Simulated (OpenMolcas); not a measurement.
# Pa⁴⁺: multiconfigurational calculation

- system: Pa⁴⁺, among 8 point charges of −1 e at 2.65 Å, hexagonal bipyramid (D6h), axial distortion 0.88, whose field is part of the energies.
- method: state-averaged SS-CASPT2, IPEA shift 0.25, imaginary shift 0.1 hartree, closed shells 6s 6p correlated, active space 1 electron in the shell 5f, basis ANO-RCC-VDZP, DKH2 scalar Hamiltonian, spin-orbit coupling by RASSI with atomic mean-field integrals (OpenMolcas)

Key numbers:

```
                                 quantity                                                                 value
                                  outcome                                                             converged
      energy of the lowest spin-free term                                                  −27182.19074 hartree
    energy of the lowest spin-orbit level                                                  −27182.20654 hartree
                CASPT2 correlation energy                                                       −0.1523 hartree
largest spread among components of a term                                                              4.3 cm⁻¹
                  lowest reference weight                                                                 0.955
                                 hardware  1 thread of Arm Neoverse V2, 24 GiB of memory available, shared host
                                wall time                                                                 1.4 s
```

Notes:

Limits: point charges have no covalency.

Input:
```
&GATEWAY
Coord
1

Pa 0.0 0.0 0.0
Basis=ANO-RCC-VDZP
Group=XYZ
NoMove
AngMom=0.0 0.0 0.0
AMFI
XField
4 Angstrom 0
2.650000 0.000000 0.000000 -1.000000
1.325000 2.294967 0.000000 -1.000000
1.325000 -2.294967 0.000000 -1.000000
0.000000 0.000000 2.332000 -1.000000
&SEWARD
&RASSCF
FileOrb=start.orb
Symmetry=2
Spin=2
nActEl=1 0 0
Inactive=21 22
Ras2=0 7
CIRoot=7 7 1
SDav=7
CIMx=300
Iter=120 100
PrWF=0.3
OrbListing=Nothing
MaxOrb=0
>>> COPY $Project.JobIph JOB001
&RASSI
NrOfJobIphs=1 7
1 2 3 4 5 6 7
IphNames
JOB001
EJob
SpinOrbit
DIPRint=1.0
SOCoupling=1000.0
Subsets=2
Property=9
'ANGMOM' 1 'ANGMOM' 2 'ANGMOM' 3 'MLTPL  1' 1 'MLTPL  1' 2 'MLTPL  1' 3
'AMFI' 1 'AMFI' 2 'AMFI' 3
SOProperty=3
'ANGMOM' 1 'ANGMOM' 2 'ANGMOM' 3
>>> COPY JOB001 $Project.JobIph
&CASPT2
Multistate=7 1 2 3 4 5 6 7
NoMult
Frozen=20 19
IPEA=0.25
Imaginary=0.1
MaxIter=60
WThr=0.0 0.3 0.05
PrWF=0.5
NoMix
```

The file start.orb holds starting orbitals from an earlier step. A driver script formed the levels outside the program, from RASSI's spin-orbit matrix and the CASPT2 energies (for multi-state variants, the effective Hamiltonian), averaged over the components of each term or state. The log and the time are those of the CASPT2 step.

Run as:
```bash
OMP_NUM_THREADS=1 MOLCAS_MEM=2252 MOLCAS_PROJECT=a pymolcas a.inp > a.log  # once for each step of the input, in one work folder
```

Output (extracts):
```
--- CASPT2 ---
Orbital specifications:
      -----------------------

      Symmetry species                           1   2
                                                ag  au
      Frozen orbitals                           20  19
      Inactive orbitals                          1   3
      Active orbitals                            0   7
      Secondary orbitals                        21  13
      Deleted orbitals                           0   0
      Number of basis functions                 42  42
Type of calculation                        SS-CASPT2
      Fock operator                              state-specific
      IPEA shift                                 0.25
      Real shift                                 0.00
      Imaginary shift                            0.10
      The input orbitals will be transformed to quasi-canonical
Reference energy:      -27182.0384808899
      E2 (Non-variational):      -0.1521149315
      Shift correction:          -0.0001532761
      E2 (Variational):          -0.1522682076
      Total energy:          -27182.1907490975
      Residual norm:              0.0000000846
      Reference weight:           0.95552
      Contributions to the CASPT2 correlation energy
      Active & Virtual Only:         -0.0000000000
      One Inactive Excited:          -0.0321649065
      Two Inactive Excited:          -0.1199500250
Reference energy:      -27182.0384808887
      E2 (Non-variational):      -0.1520953391
      Shift correction:          -0.0001530946
      E2 (Variational):          -0.1522484338
      Total energy:          -27182.1907293224
      Residual norm:              0.0000000836
      Reference weight:           0.95554
      Contributions to the CASPT2 correlation energy
      Active & Virtual Only:         -0.0000000000
      One Inactive Excited:          -0.0321453140
      Two Inactive Excited:          -0.1199500251
::    CASPT2 Root  1     Total energy: -27182.19074910
::    CASPT2 Root  2     Total energy: -27182.19072932
::    CASPT2 Root  3     Total energy: -27182.18806511
::    CASPT2 Root  4     Total energy: -27182.18806610
::    CASPT2 Root  5     Total energy: -27182.18576215
::    CASPT2 Root  6     Total energy: -27182.18400009
::    CASPT2 Root  7     Total energy: -27182.18346470
```

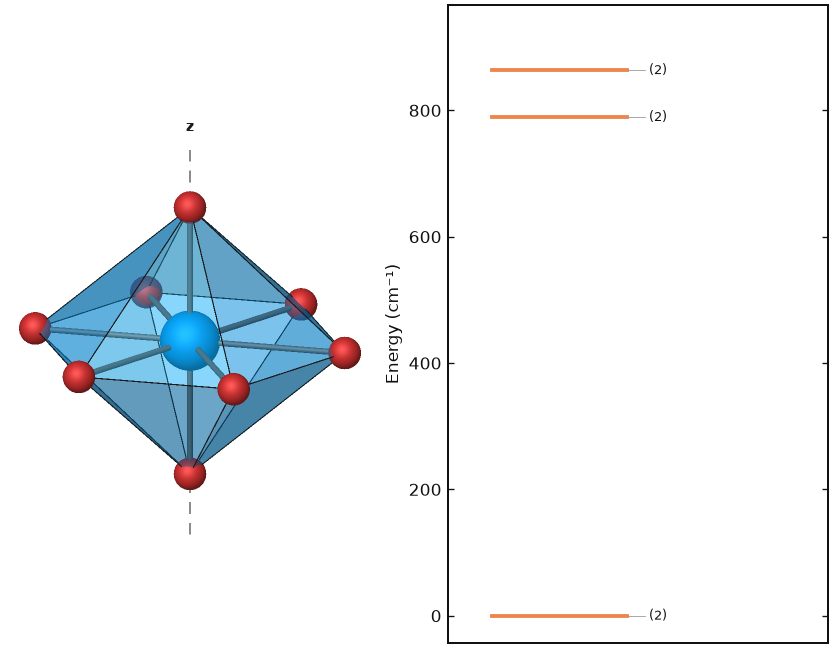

Pa⁴⁺ (5f) among 8 point charges of −1 e at 2.65 Å, arranged as: hexagonal bipyramid (D6h), axial distortion 0.88, with its levels. Labels give the representation in O, Td, D4 or D3 as the site allows (double group for half-integer spin) where it could be assigned and, in brackets, the degeneracy; spin-free states, where drawn, share the zero of the spin-orbit levels. The ground level is a Kramers doublet, 100 % from states of spin multiplicity 2, effective J = 2.50, with |mJ| = 3/2 the largest share (100 %). Its principal g values are 0.00, 0.00 and 2.50, easy-axis. The next level lies at 789 cm⁻¹. The lowest J multiplet spreads over 864 cm⁻¹.
